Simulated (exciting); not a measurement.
# Electron–core-hole interaction in the F K spectrum of RaF2, part 2 of 2

Wanted: the near-edge spectrum and the bound core excitons at the F K edge of RaF2.

exciting sodium; X-ray absorption, core-level Bethe-Salpeter equation, exchange and statically screened direct term, Tamm-Dancoff, all-electron LAPW+lo PBEsol.

So far. Step 5 (Independent particles): Maxima (height): 1.7 eV (0.30), 4.3 eV (0.36), 6.3 eV (0.82), 9.2 eV (0.31) and 16.3 eV (0.36); 2 lower ones aren't listed. Against the singlet run the r.m.s. difference is 88 %. Moving the earlier curve by +4.3 eV leaves 44 %. The highest maximum lies at 6.3 eV (0.82), against -0.6 eV (1.00). Step 6 (Exchange alone): Maxima (height): 1.7 eV (0.29), 4.4 eV (0.35), 6.3 eV (0.82), 9.3 eV (0.31) and 16.3 eV (0.36); 2 lower ones aren't listed.

The database entry behind the starting cell is an old determination (1936), so it need not match the best structure at ambient conditions.

## Step 8: Coarser mesh

Changed against the first singlet run: k mesh from 4×4×4 to 2×2×2.

Contents of input.xml:

```
<input>
  <title>RaF2</title>
  <structure speciespath="." autormt="false" epslat="1.0e-5">
    <crystal>
      <basevect>0.0000000000 6.0168879797 6.0168879797</basevect>
      <basevect>6.0168879797 0.0000000000 6.0168879797</basevect>
      <basevect>6.0168879797 6.0168879797 0.0000000000</basevect>
    </crystal>
    <species speciesfile="Ra.xml" rmt="2.464">
      <atom coord="0.0000000000 0.0000000000 0.0000000000"/>
    </species>
    <species speciesfile="F.xml" rmt="2.300">
      <atom coord="0.7500000000 0.7500000000 0.7500000000"/>
      <atom coord="0.2500000000 0.2500000000 0.2500000000"/>
    </species>
  </structure>
  <groundstate do="skip" xctype="GGA_PBE_SOL" ngridk="4 4 4" rgkmax="7" gmaxvr="14" nempty="8" swidth="0.001" maxscl="100" epsengy="1e-5"/>
  <xs xstype="BSE" ngridk="2 2 2" ngridq="2 2 2" vkloff="0.097 0.273 0.493" rgkmax="7" nempty="28" gqmax="3" lmaxapwwf="5" lmaxemat="2" broad="0.01654" tevout="true">
    <energywindow intv="23.618 25.235" points="439"/>
    <screening screentype="full" nempty="49"/>
    <BSE xas="true" xasspecies="2" xasatom="1" xasedge="K" bsetype="singlet" nstlxas="1 24"/>
    <qpointset>
      <qpoint>0 0 0</qpoint>
    </qpointset>
    <plan>
      <doonly task="xsgeneigvec"/>
      <doonly task="writepmatxs"/>
      <doonly task="scrgeneigvec"/>
      <doonly task="scrwritepmat"/>
      <doonly task="screen"/>
      <doonly task="scrcoulint"/>
      <doonly task="exccoulint"/>
    </plan>
  </xs>
</input>
```

Contents of input.xml for the last start (plan only):

```
  <plan>
    <doonly task="bse"/>
  </plan>
```

Launch:

```console
OMP_NUM_THREADS=1 mpirun -n 2 exciting
OMP_NUM_THREADS=2 exciting
```

Numbers of over 12 decimals in the logs are rounded to 6 here.

What it wrote:

```text
| EXCITING SODIUM started for task xsgeneigvec ( 301)                          =
One-shot GS runs for BSE calculations
One-shot GS runs for k+qmt/2 grids
Info(xsgeneigvec): Generating eigenvectors for Q-point      1
Info(xsgeneigvec): Generation of eigenvectors finished
| EXCITING SODIUM started for task writepmatxs ( 320)                          =
Info(writepmatxs): Momentum matrix elements finished
| EXCITING SODIUM started for task scrgeneigvec ( 401)                         =
One-shot GS runs for BSE calculations
One-shot GS runs for k+qmt/2 grids
[...]
Info(setup_bse_block): Setting up RR part of hamiltonian
Info(setup_bse_block): Singlet spin state
Info(bse): Diagonalizing RR Hamiltonian (TDA)
Info(bse): Invoking Lapack routine ZHEEVR
       384 eigen solutions found in the interval:
         i1=       1 i2=     384
Info(bse): Writing excition energies and oscillator strengths to text file.
Info(makespectrum_dist): Making spectrum using formula for coupling with time reversed AR basis.
Info(makespectrum_dist): Using formalism for vanishing momentum transfer.
Info(writederived): Writing quantities derived from the macroscopic dielectric function.
Info(bselauncher): Spectrum finished for iqmt=  1
Info(bselauncher): All done for BSE type singlet
```

Run time: 94 s. Hardware: 2 MPI ranks of Arm Neoverse V2, shared host.

Wall time by task: xsgeneigvec 5.4 s, writepmatxs 2.9 s, scrgeneigvec 2.1 s, scrwritepmat 2.3 s, screen 9 s, scrcoulint 8.7 s, exccoulint 61 s, bse 1.4 s.

These settings are cheaper. The spectrum differs from the singlet run by 18 % r.m.s. The highest maximum lies at -0.7 eV (0.90), against -0.6 eV (1.00). The first bright state moves from -0.65 to -1.08 eV. The lowest bare transition of this run lies at 1.08 eV, against 0.30. A coarse mesh samples few band energies, and it inflates the long-range part of the attraction.

```
E (eV)  first run  this run
  -4.0       0.03      0.03
  -3.0       0.05      0.05
  -2.0       0.11      0.12
  -1.0       0.61      0.63
   0.0       0.42      0.43
   1.0       0.35      0.36
   2.0       0.75      0.62
   3.0       0.56      0.63
   4.0       0.47      0.38
   5.0       0.25      0.19
   6.0       0.16      0.19
   7.0       0.18      0.20
   8.0       0.11      0.11
   9.0       0.11      0.10
  10.0       0.12      0.17
  11.0       0.13      0.10
  12.0       0.12      0.13
  13.0       0.14      0.13
  14.0       0.24      0.25
  15.0       0.12      0.13
  16.0       0.08      0.08
```

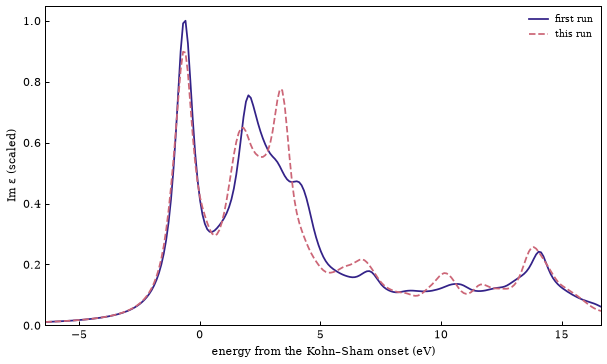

This run beside the first singlet run.

## Step 9: From independent particles to the full kernel

```
  level  curve passes 0.15 (eV)  highest maximum (eV)  its height
     IP                     1.1                   6.3        0.82
    RPA                     1.1                   6.3        0.82
singlet                    -1.7                  -0.6        1.00
```

```
E (eV)    IP   RPA  singlet
  -4.0  0.01  0.01     0.03
  -3.0  0.01  0.01     0.05
  -2.0  0.01  0.01     0.11
  -1.0  0.02  0.02     0.61
   0.0  0.04  0.04     0.42
   1.0  0.13  0.13     0.35
   2.0  0.27  0.27     0.75
   3.0  0.20  0.20     0.56
   4.0  0.36  0.35     0.47
   5.0  0.32  0.32     0.25
   6.0  0.72  0.70     0.16
   7.0  0.54  0.55     0.18
   8.0  0.29  0.30     0.11
   9.0  0.30  0.30     0.11
  10.0  0.21  0.22     0.12
  11.0  0.16  0.17     0.13
  12.0  0.20  0.21     0.12
  13.0  0.18  0.18     0.14
  14.0  0.18  0.18     0.24
  15.0  0.15  0.15     0.12
  16.0  0.32  0.33     0.08
```

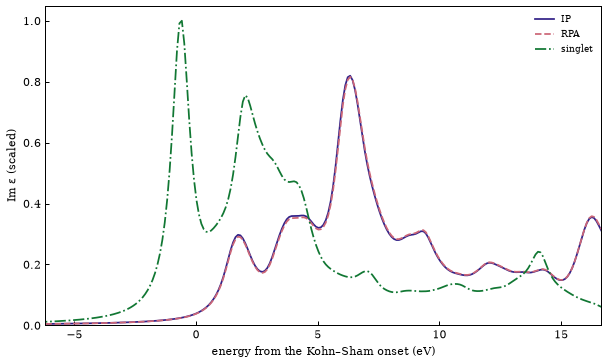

The spectrum at each level.

## Step 10: Results

```yaml
absorber_and_edge: F K, atom 2
surroundings: 4 Ra at 2.76 Å (tetrahedral, site symmetry -43m)
first_bright_state: -0.65 eV from the Kohn–Sham onset, on this mesh
highest_maximum: -0.6 eV
cost_of_the_bse_run: 14 min on 2 MPI ranks of Arm Neoverse V2, shared host; the last task ran on as many threads
```

What this shows: Is a core exciton bound? Yes on this mesh: the first bright state (over 5 % of the brightest) lies at -0.65 eV from the Kohn–Sham onset and at -0.95 eV from the lowest bare transition of its own mesh; weaker or dark states reach down to -1.06 eV. Changing the cutoff of the screened term (bohr⁻¹) from 3 to 4 alters the spectrum by 5 % r.m.s. Exchange alone changes the independent-particle spectrum by 1.7 % r.m.s. A mesh of 64 points doesn't converge binding energies, and fine structure above the first lines is partly noise of the mesh. The kernel cutoff is low for a compact core orbital, so the effect of exchange is a lower bound. The zero comes from the unshifted 4×4×4 ground-state mesh; it is exact only where the band minimum lies on that mesh. The Kohn–Sham onset, 655 eV, is no photon energy: the scale needs a rigid shift. Bands and screening come from semilocal DFT, whose small gap overscreens. Vibrations and energy-dependent lifetimes are left out. The structure is a published determination, not relaxed.

[Banner, clock and machine lines of the logs are left out without a mark of their own.]

[Logs are printed without paths, hosts, clocks, repeated set-up lines and the standing remarks that a program may print on its own settings, such as how far it seeks lower states.]

[Hosts, paths, dates, database ids (printed as entryN), source tags and the programs' standing remarks are cut or masked in the printed files.]
